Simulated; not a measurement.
# Which axis? Three views of EuPtGe₃

EuPtGe₃, tetragonal, space group I4mm (No. 107), with a = 4.382 Å and c = 9.860 Å. The picture shows the structure after relaxing cell and atoms with PBEsol with D3(BJ) dispersion.

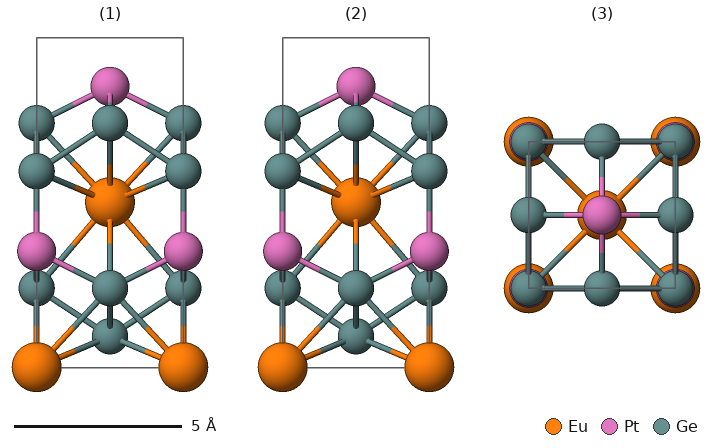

## Questions

1. Which panel looks down c?

## Answers

1. Panel (3). Down c the outline of a tetragonal cell is a square, 4.38 Å on a side. The other two show rectangles of 4.38 by 9.86 Å.

Atoms that lie behind one another merge in such a view: the 23 balls drawn show at 15 places down a, 15 places down b and 9 places down c.

Measured cost: 2.7 min on 8 threads of Arm Neoverse V2, shared host (cell relaxation, PBEsol+D3(BJ), spin-polarised, EuGe3Pt, 10 atoms, k-mesh 6×6×6, cutoff 420 eV).
